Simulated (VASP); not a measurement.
# WSe2: structure and properties in VASP

Aim: relax WSe2 with r2SCAN + rVV10, compute its properties on that cell and hold them against experiment. The steps: relaxing cell and atoms (r2SCAN + rVV10), second relaxation, density, ELF and potential (r2SCAN + rVV10), bands along the symmetry lines (r2SCAN + rVV10), density of states (r2SCAN + rVV10), vibrations at Γ (r2SCAN + rVV10), volume scan with r2SCAN + rVV10, fit for r2SCAN + rVV10, optical spectrum (r2SCAN + rVV10), band structure (r2SCAN + rVV10 + SOC), band structure (HSE06) and bands along the symmetry lines (TB-mBJ). The start is a cell from a database of measured crystal structures.

Calculated with VASP 6.6.1; r2SCAN with rVV10; plane waves and PAW (W, Se), in the first sound run; inputs show where later runs differ.

The experiments to compare with:

“Pressure coefficients for direct optical transitions in MoS2, MoSe2, WS2, and WSe2 crystals and semiconductor to metal transitions” (2016, pmc:4877596) quotes from earlier work for WSe2, 2H (literature value): lattice constant c (c, literature experiment) 12.96 Å [literature value].

“Time-resolved XUV ARPES with tunable 24–33 eV laser pulses at 30 meV resolution” (2019, pmc:6684652) reports for WSe2, 2H, by time-resolved ARPES, 1.59 eV pump and 30 eV probe (bulk layered crystal, photoexcited electrons in Q valleys): band gap (indirect gap, valence band maximum at Gamma to conduction band …) 1.3 eV [energy of photoexcited electrons at Q above the valence band top in a pumped sample …].

“Unveiling the complex phonon nature and phonon cascades in 1L to 5L WSe2 using multiwavelength excitation Raman scattering” (2024, pmc:11325308) reports for WSe2, 2H, by Raman spectroscopy, 488 nm (bulk WSe2, 300 K): Raman mode (E2g interlayer shear mode) 24 cm⁻¹ [weak low-frequency line; resolution about 2 cm-1; scale calibrated on Si line at 520 cm-1]; Raman mode (E1g at Gamma) 176 cm⁻¹ [E1g is forbidden in backscattering geometry; resolution about 2 cm-1; scale calibrated on …]; Raman mode (overlapped E2g and A1g at Gamma) 250 cm⁻¹ [unresolved overlap of E2g and A1g; resolution about 2 cm-1; scale calibrated on Si line …].

Report form: the programs' logs are mostly left out.

The database entry behind the starting cell differs from later determinations by our own check (a about 0.2 % long), so it need not match the best structure at ambient conditions.

### Step 1. Set-up

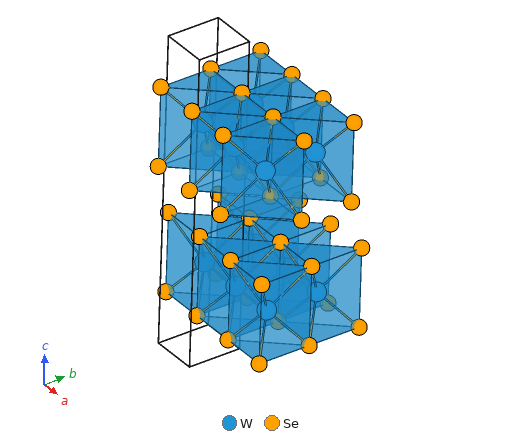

The cell as given, slightly off an axis (tungsten blue, selenium orange). 3×2×1 cells are drawn. Some periodic images of atoms are drawn too.

Coordinates:

```xyz
6
Lattice="3.2900 0.0000 0.0000 -1.6450 2.8492 0.0000 0.0000 0.0000 12.9700" Properties=species:S:1:pos:R:3 pbc="T T T"
W     0.0000    1.8995    3.2425
W     1.6450    0.9497    9.7275
Se    0.0000    1.8995    8.0544
Se    1.6450    0.9497    1.5694
Se    0.0000    1.8995   11.4006
Se    1.6450    0.9497    4.9156
```

### Step 2. Relaxing cell and atoms (r2SCAN + rVV10)

The start need not lie at this functional's minimum. ISIF = 3 frees volume, shape and positions, and EDIFFG sets the threshold on forces and stress at which the search stops. r2SCAN adds the kinetic-energy density, costs more than a GGA and is run with LASPH. LUSE_VDW switches on a nonlocal correlation term for dispersion.

The input, INCAR:

```
SYSTEM = WSe2
PREC = Accurate
ENCUT = 400
EDIFF = 1E-06
NELM = 100
ISMEAR = 0
SIGMA = 0.05
LREAL = .FALSE.
ALGO = Normal
METAGGA = R2SCAN
LUSE_VDW = .TRUE.
IVDW_NL = 2
BPARAM = 11.95
CPARAM = 0.0093
LASPH = .TRUE.
NBANDS = 24
LORBIT = 11
LWAVE = .FALSE.
LCHARG = .FALSE.
KPAR = 4
IBRION = 2
NSW = 60
ISIF = 3
EDIFFG = -0.01
```

The input, POSCAR:

```
WSe2
1.0
    3.2900000000      0.0000000000      0.0000000000
   -1.6450000000      2.8492235785      0.0000000000
    0.0000000000      0.0000000000     12.9700000000
W Se
2 4
Direct
    0.3333333333      0.6666666667      0.2500000000
    0.6666666667      0.3333333333      0.7500000000
    0.3333333333      0.6666666667      0.6210000000
    0.6666666667      0.3333333333      0.1210000000
    0.3333333333      0.6666666667      0.8790000000
    0.6666666667      0.3333333333      0.3790000000
```

The input, KPOINTS:

```
Automatic mesh
0
Gamma
9 9 2
0 0 0
```

The projector-augmented-wave data sets are W and Se (PBE family, release 64).

Command:

```bash
$ mpirun -np 4 vasp_std
```

It took 12 min on 4 MPI ranks of Intel Xeon 6975P-C (Granite Rapids), shared host; peak memory 1.8 GiB.

The gap is read on the k-mesh alone, so it is an upper bound where the band edges lie off the mesh. The PAW data sets were made with PBE, which is usual practice but a small mismatch for other functionals. The data set W keeps the semicore shell frozen, which is cheaper and a little less accurate. The run keeps the 24 symmetry operations of its start, so it cannot find a distortion of lower symmetry.

Relaxation path:

```
step  energy less that of the first step (eV)  largest force (eV/Å)  pressure (GPa)  volume (Å³)
   1                                   0.0000                0.1467            0.14       121.58
   2                                  -0.0028                0.0038            0.46       121.89
   3                                  -0.0028                0.0106            0.44       121.88
   4                                  -0.0037                0.0818           -0.48       122.99
   5                                  -0.0040                0.0603           -0.20       122.65
   6                                  -0.0059                0.0408           -0.11       122.94
   7                                  -0.0080                0.0174            0.17       123.74
   8                                  -0.0072                0.0676           -0.50       124.48
   9                                  -0.0081                0.0003            0.03       123.89
```

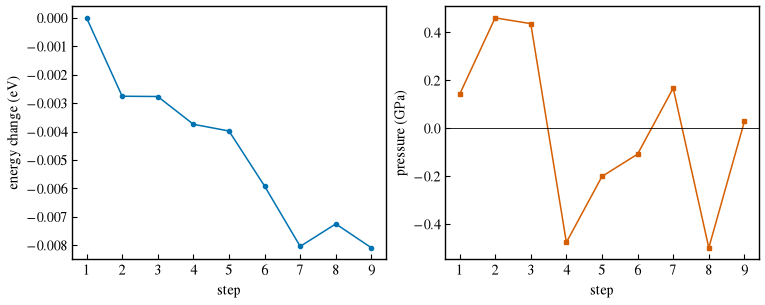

Energy and pressure along the relaxation.

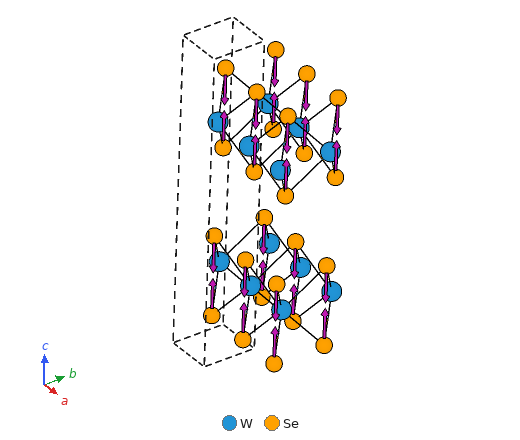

Displacements in the relaxation, exaggerated, measured against the changing cell; the longest in the cell stands for 0.03 Å. 3×2×1 cells are drawn.

```
conventional cell, symmetrised  before   after  change
                         a (Å)   3.290   3.297  +0.2 %
                         b (Å)   3.290   3.297  +0.2 %
                         c (Å)  12.970  13.159  +1.5 %
              volume (Å³/atom)   20.26   20.65  +1.9 %
```

The atoms that moved most (Å, as changes of fractional coordinates times the final cell):

```
atom     dx     dy      dz  length
 Se6  0.000  0.000  -0.032   0.032
 Se4  0.000  0.000   0.032   0.032
 Se3  0.000  0.000   0.032   0.032
 Se5  0.000  0.000  -0.032   0.032
```

The relaxed structure:

```
W Se
1.0
     3.29718    0.00000    0.00000
    -1.64859    2.85544    0.00000
     0.00000    0.00000   13.15924
W Se
2 4
Direct
  0.33333 0.66667 0.25000
  0.66667 0.33333 0.75000
  0.33333 0.66667 0.62347
  0.66667 0.33333 0.12347
  0.33333 0.66667 0.87653
  0.66667 0.33333 0.37653
```

Numbers from this step:

```
electrons                       : 36
bands                           : 24
irreducible k-points            : 24
symmetry operations             : 24
free energy (TOTEN)             : -163.0245 eV
Fermi energy                    : 5.133 eV
pressure                        : 0.02900 GPa
metallic                        : no
valence top at k                : 0, 0, 0
conduction bottom at k          : 0.2222, 0.1111, 0
least direct gap at k           : 0.3333, 0.3333, 0
SCF cycles over all ionic steps : 67
gap on the k-mesh               : 1.240 eV
least direct gap on the k-mesh  : 1.614 eV
```

It ends with forces under 0.001 eV/Å and a pressure of 0.03 GPa. The volume lies +1.9 % from that of the database's start.

### Step 3. Second relaxation

A relaxation keeps the plane waves of the cell it began with, so it is repeated from the new cell, on a basis made for it.

INCAR is that of step 2.

The input, POSCAR:

```
WSe2
1.0
    3.2971824212      0.0000000000      0.0000000000
   -1.6485912106      2.8554437377      0.0000000000
    0.0000000000      0.0000000000     13.1592392706
W Se
2 4
Direct
    0.3333333333      0.6666666667      0.2500000000
    0.6666666667      0.3333333333      0.7500000000
    0.3333333333      0.6666666667      0.6234663120
    0.6666666667      0.3333333333      0.1234663120
    0.3333333333      0.6666666667      0.8765336880
    0.6666666667      0.3333333333      0.3765336880
```

KPOINTS is that of step 2.

Command:

```bash
$ mpirun -np 4 vasp_std
```

Run time: 1.9 min. Hardware: 4 MPI ranks; peak memory 1.8 GiB.

Little changed from the start: no atom moved by 0.005 Å and no cell edge by 0.1 %.

This step gave:

```
free energy (TOTEN)             : -163.0258 eV
Fermi energy                    : 5.134 eV
pressure                        : 0.03476 GPa
SCF cycles over all ionic steps : 14
```

It ends with forces under 0.001 eV/Å and a pressure of 0.03 GPa. The volume moved by under 0.01 %: the run met its threshold at the first step.

### Step 4. Density, ELF and potential (r2SCAN + rVV10)

A single point on the relaxed cell gives a clean self-consistent state, with density, ELF and potential written out.

Changes to INCAR since step 3:

```diff
@@ -18,7 +18,5 @@
 LWAVE = .FALSE.
-LCHARG = .FALSE.
-KPAR = 4
-IBRION = 2
-NSW = 60
-ISIF = 3
-EDIFFG = -0.01
+LCHARG = .TRUE.
+ISIF = 2
+LELF = .TRUE.
+LVHAR = .TRUE.
```

POSCAR is that of step 3.

KPOINTS is that of step 3.

Command:

```bash
$ mpirun -np 4 vasp_std
```

Run time: 64 s. Hardware: 4 MPI ranks; peak memory 0.89 GiB.

This step gave:

```yaml
scf_cycles: 14
```

Valence electrons inside each PAW sphere by angular momentum. Sphere charges, by row:

```
atom  s (e)  p (e)  d (e)  tot (e)
  W1  0.514  0.628  4.191    5.333
  W2  0.514  0.628  4.191    5.333
 Se3  1.473  2.393  0.071    3.937
 Se4  1.473  2.393  0.071    3.937
 Se5  1.473  2.393  0.071    3.937
 Se6  1.473  2.393  0.071    3.937
```

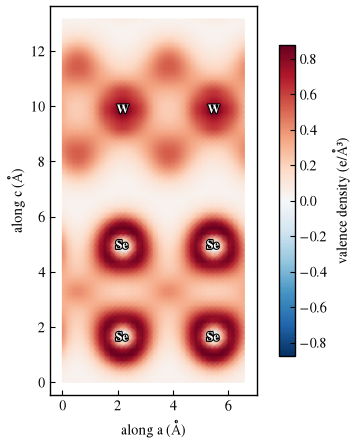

Valence density in the ac plane at fractional y = 0.333, with atoms of W and Se within 0.2 Å of it. It is the smooth field of the valence electrons, not physical close to the nuclei.

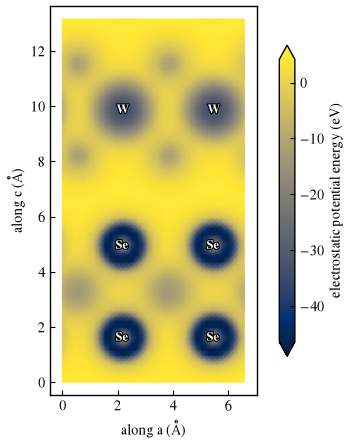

Electrostatic potential energy in the ac plane at fractional y = 0.333, with atoms of W and Se within 0.2 Å of it. With pseudopotentials it is smooth inside the atoms' cores, unlike the true potential.

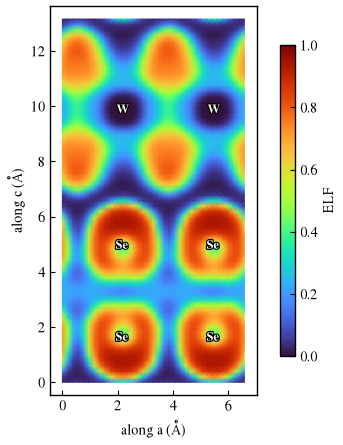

ELF in the ac plane at fractional y = 0.333, with atoms of W and Se within 0.2 Å of it. It is the smooth field of the valence electrons, not physical close to the nuclei.

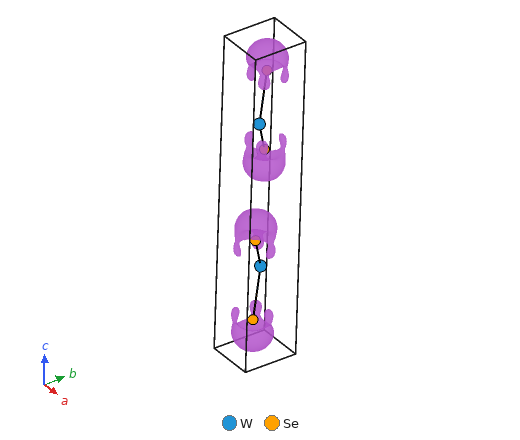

Surface of ELF = 0.85.

In this run the pressure is 0.03 GPa, small enough to go on.

### Step 5. Bands along the symmetry lines (r2SCAN + rVV10)

The mesh alone shows little of the dispersion and can miss band extrema, so KPOINTS_OPT adds a path through the symmetry points after the self-consistent cycle.

Changes to INCAR since step 4:

```diff
@@ -15,8 +15,6 @@
 LASPH = .TRUE.
-NBANDS = 24
+NBANDS = 34
 LORBIT = 11
 LWAVE = .FALSE.
-LCHARG = .TRUE.
-ISIF = 2
-LELF = .TRUE.
-LVHAR = .TRUE.
+LCHARG = .FALSE.
+KPAR = 4
```

POSCAR is that of step 4.

KPOINTS is that of step 4.

The input, KPOINTS_OPT:

```
Line mode
16
Line-mode
Reciprocal
  0.00000000   0.00000000   0.00000000 GAMMA
  0.50000000   0.00000000   0.00000000 M

  0.50000000   0.00000000   0.00000000 M
  0.33333333   0.33333333   0.00000000 K

  0.33333333   0.33333333   0.00000000 K
  0.00000000   0.00000000   0.00000000 GAMMA

  0.00000000   0.00000000   0.00000000 GAMMA
  0.00000000   0.00000000   0.50000000 A

  0.00000000   0.00000000   0.50000000 A
  0.50000000   0.00000000   0.50000000 L

  0.50000000   0.00000000   0.50000000 L
  0.33333333   0.33333333   0.50000000 H

  0.33333333   0.33333333   0.50000000 H
  0.00000000   0.00000000   0.50000000 A

  0.50000000   0.00000000   0.50000000 L
  0.50000000   0.00000000   0.00000000 M

  0.33333333   0.33333333   0.00000000 K
  0.33333333   0.33333333   0.50000000 H
```

Command:

```bash
$ mpirun -np 4 vasp_std
```

It took 4 min on 4 MPI ranks; peak memory 1.8 GiB; 16 min of CPU time.

Spin-orbit coupling is off here; with elements this heavy it splits and shifts levels by tenths of an eV or more.

Numbers from this step:

| Quantity | Value |
| --- | --- |
| bands | 34 |
| Fermi energy | 5.167 eV |
| pressure | 0.03351 GPa |
| least gap on mesh and path | 1.126 eV |
| least direct gap on mesh and path | 1.614 eV |
| conduction bottom at k | 0.1778, 0.1778, 0 |

The electronic bands at the labelled points (eV, zero at the valence-band top; v1 is the highest filled band, c1 the lowest empty one):

```
    point     v4     v3     v2     v1    c1    c2    c3    c4
        Γ  -1.64  -1.26  -1.06   0.00  2.79  2.79  2.83  2.83
        M  -1.46  -1.45  -1.32  -1.26  2.19  2.23  2.44  2.72
        K  -2.70  -2.70  -0.44  -0.23  1.38  1.38  2.14  3.24
        Γ  -1.64  -1.26  -1.06   0.00  2.79  2.79  2.83  2.83
        A  -1.66  -1.66  -0.24  -0.24  2.80  2.80  2.80  2.80
        L  -1.37  -1.37  -1.36  -1.36  2.21  2.21  2.60  2.60
        H  -2.83  -2.83  -0.35  -0.35  1.38  1.38  2.62  2.62
        A  -1.66  -1.66  -0.24  -0.24  2.80  2.80  2.80  2.80
jump to L  -1.37  -1.37  -1.36  -1.36  2.21  2.21  2.60  2.60
        M  -1.46  -1.45  -1.32  -1.26  2.19  2.23  2.44  2.72
jump to K  -2.70  -2.70  -0.44  -0.23  1.38  1.38  2.14  3.24
        H  -2.83  -2.83  -0.35  -0.35  1.38  1.38  2.62  2.62
```

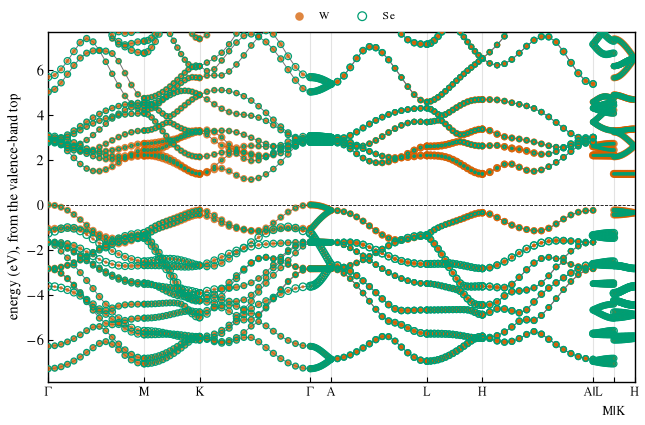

Electronic bands along the path; dots are coloured as in the legend, and their area grows with the weight.

The path lowers the gap by 0.11 eV against the mesh alone, so a band edge lies off the mesh.

### Step 6. Density of states (r2SCAN + rVV10)

A density of states needs more k-points than a total energy; ISMEAR = -5 takes tetrahedra, and LORBIT projects the states on the PAW spheres. The mesh is finer than in the run before.

Changes to INCAR since step 5:

```diff
@@ -5,3 +5,3 @@
 NELM = 100
-ISMEAR = 0
+ISMEAR = -5
 SIGMA = 0.05
@@ -20 +20,2 @@
 KPAR = 4
+NEDOS = 2001
```

POSCAR is that of step 5.

The input, KPOINTS:

```
Automatic mesh
0
Gamma
14 14 3
0 0 0
```

Command:

```bash
$ mpirun -np 4 vasp_std
```

It took 2.8 min on 4 MPI ranks; peak memory 1.9 GiB; 11 min of CPU time.

Numbers from this step:

| Item | Value |
| --- | --- |
| irreducible k-points | 48 |
| free energy (TOTEN) | -163.0262 eV |
| Fermi energy | 4.910 eV |
| pressure | 0.03123 GPa |
| conduction bottom at k | 0.2143, 0.1429, 0 |
| least direct gap at k | 0.3571, 0.2857, 0 |
| gap on the k-mesh | 1.166 eV |
| least direct gap on the k-mesh | 1.757 eV |

The density of states has structure finer than the step of the table below, so its rows give means over 1 eV, whole bins alone (the curve runs from -12.0 to 2.97 eV). Peaks (eV: height): total -4.5: 14.4, 2.2: 11.3, 2.5: 10.4, 2.7: 9.96; W d -4.5: 3.88, -1.1: 4.64, 2.2: 7.77, 2.5: 6.92; Se p -4.5: 4.74, -3.7: 3.08, -2.5: 3.59, -2.4: 3.14; Se d -4.5: 0.156, 2.2: 0.176, 2.4: 0.263, 2.7: 0.242; W s -6.1: 0.623, -5.2: 0.318, -4.8: 0.292, -4.6: 0.346.

States under -12.0 eV and over 3.0 eV are left out. The density of states by energy, zero at the valence-band top; means over each step; values in states/eV/cell:

```
energy (eV)  total    W d    Se p     Se d      W s
         -8      0      0       0        0        0
         -7   1.01  0.115   0.317  0.00599    0.145
         -6   4.38  0.843    1.45   0.0329    0.318
         -5   4.44  0.922    1.51   0.0375    0.197
         -4   4.47   1.23    1.62   0.0463   0.0609
         -3   4.62   1.49    1.69   0.0531   0.0275
         -2   5.13   1.26    2.10   0.0530   0.0197
         -1   3.98   2.05   0.856   0.0492   0.0291
          0  0.262  0.162  0.0422  0.00289  0.00461
          1  0.378  0.206  0.0490   0.0103  0.00250
          2   6.06   3.86   0.816    0.123   0.0693
```

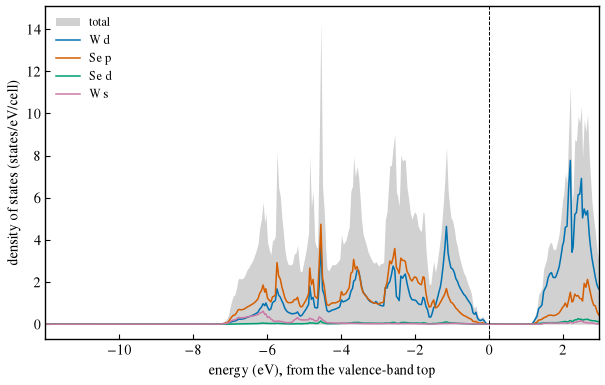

Density of states, plotted against energy.

The gap on this mesh is 1.17 eV, over the 1.13 eV of the band run, since this mesh misses a band edge. In the top eV of the valence band the largest shares in the PAW spheres are W d 57 % and Se p 18 %. The rest lies in smaller channels or between the spheres.

### Step 7. Vibrations at Γ (r2SCAN + rVV10)

Zone-centre modes test whether the atoms sit at a minimum within this cell. IBRION = 6 takes the force constants from differences of forces between displaced cells, so the forces must be tight.

The input, INCAR:

```
SYSTEM = WSe2
PREC = Accurate
ENCUT = 400
EDIFF = 1E-08
NELM = 100
ISMEAR = 0
SIGMA = 0.05
LREAL = .FALSE.
ALGO = Normal
METAGGA = R2SCAN
LUSE_VDW = .TRUE.
IVDW_NL = 2
BPARAM = 11.95
CPARAM = 0.0093
LASPH = .TRUE.
NBANDS = 24
LORBIT = 11
LWAVE = .FALSE.
LCHARG = .FALSE.
KPAR = 4
IBRION = 6
NFREE = 2
POTIM = 0.015
ISIF = 2
NSW = 1
```

POSCAR is that of step 6.

The input, KPOINTS:

```
Automatic mesh
0
Gamma
9 9 2
0 0 0
```

Command:

```bash
$ mpirun -np 4 vasp_std
```

Wall time 19 min (4 MPI ranks); peak memory 2.4 GiB.

The last energy, forces, stress and levels in OUTCAR belong to the last displaced cell, not to the cell of POSCAR.

Numbers from this step:

```yaml
bands: 24
irreducible_k_points: 24
pressure_of_the_cell: 0.03754 GPa
largest_force_of_the_cell: 5.13e-5 eV/Å
```

Transverse limit, no LO-TO splitting. Modes at Γ, with each element's share of the kinetic energy:

```
mode  frequency (cm⁻¹)  symmetry  W %  Se %
   1               0.0  acoustic   54    46
   2               0.0  acoustic   54    46
   3               0.0  acoustic   54    46
   4              21.4       E2g   54    46
   5              21.4       E2g   54    46
   6              37.4        Bg   55    45
   7             175.1       E2u    0   100
   8             175.1       E2u    0   100
   9             176.6       E1g    0   100
  10             176.6       E1g    0   100
  11             248.4       E2g   46    54
  12             248.4       E2g   46    54
  13             248.4       E1u   46    54
  14             248.4       E1u   46    54
  15             253.2        Bu    0   100
  16             257.0       A1g    0   100
  17             308.4       A2u   46    54
  18             310.7        Bg   45    55
```

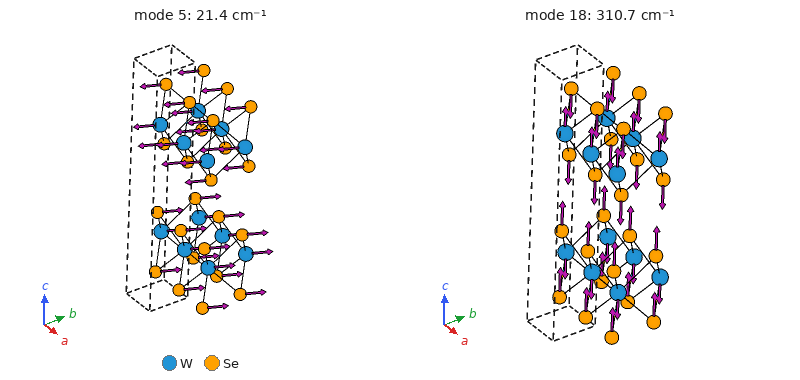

Displacement patterns of modes 5 and 18 at Γ; arrows are exaggerated. 3×2×1 cells are drawn.

The three acoustic modes come out at zero, and all others are real. By the characters of their eigenvectors the optical modes sort into (cm⁻¹) Raman active: E2g 21, E1g 177, E2g 248, A1g 257; infrared active: E1u 248, A2u 308; silent: Bg 37, E2u 175, Bu 253, Bg 311. B labels carry no number here, since it depends on the setting of the axes. With a centre of inversion no mode is active in both.

### Step 8. Volume scan with r2SCAN + rVV10

An equation of state needs energies on both sides of the minimum, all on one mesh and cutoff.

Changes to INCAR since step 7:

```diff
@@ -3,3 +3,3 @@
 ENCUT = 400
-EDIFF = 1E-08
+EDIFF = 1E-06
 NELM = 100
@@ -20,6 +20,2 @@
 KPAR = 4
-IBRION = 6
-NFREE = 2
-POTIM = 0.015
 ISIF = 2
-NSW = 1
```

Changes to POSCAR since step 7:

```diff
@@ -2,5 +2,5 @@
 1.0
-    3.2971824212      0.0000000000      0.0000000000
-   -1.6485912106      2.8554437377      0.0000000000
-    0.0000000000      0.0000000000     13.1592392706
+    3.2298740977      0.0000000000      0.0000000000
+   -1.6149370489      2.7971530197      0.0000000000
+    0.0000000000      0.0000000000     12.8906079907
 W Se
```

KPOINTS is that of step 7.

Command:

```bash
$ mpirun -np 4 vasp_std
```

Run time: 97 s. Hardware: 4 MPI ranks; peak memory 1.6 GiB.

The scan keeps the cell's shape and the fractional positions fixed.

Numbers from this step:

```
free energy (TOTEN)    : -162.7946 eV
Fermi energy           : 5.840 eV
pressure               : 10.36 GPa
conduction bottom at k : 0.2222, 0.1111, 0
least direct gap at k  : 0.3333, 0.3333, 0
gap on the k-mesh      : 1.223 eV
```

Force by atom:

```
atom  x (eV/Å)  y (eV/Å)  z (eV/Å)  size
  W1      0.00      0.00      0.00  0.00
  W2      0.00      0.00      0.00  0.00
 Se3      0.00      0.00     -1.17  1.17
 Se4      0.00      0.00     -1.17  1.17
 Se5      0.00      0.00      1.17  1.17
 Se6      0.00      0.00      1.17  1.17
```

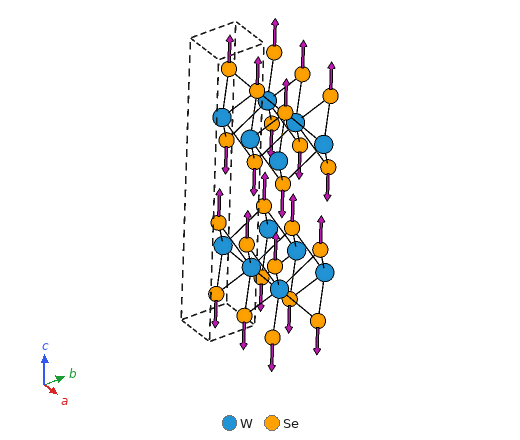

Force as arrows, the longest 1.17 eV/Å. 3×2×1 cells are drawn.

The pressure here is 10.36 GPa.

(Continued in part 2 of 3.)

[Lines on the potential files, build, host, timing and source positions are cut from VASP's logs without a mark.]

[Logs are printed without paths, hosts, clocks, repeated set-up lines and the standing remarks that a program may print on its own settings, such as how far it seeks lower states.]

[Hosts, paths, dates, database ids (printed as entryN), source tags and the programs' standing remarks are cut or masked in the printed files.]

[A measured line is paired with the nearest computed mode of its activity, which favours agreement.]

[In band tables of VASP the shares of atoms and orbitals are scaled to a sum of 1 inside the atoms' spheres.]
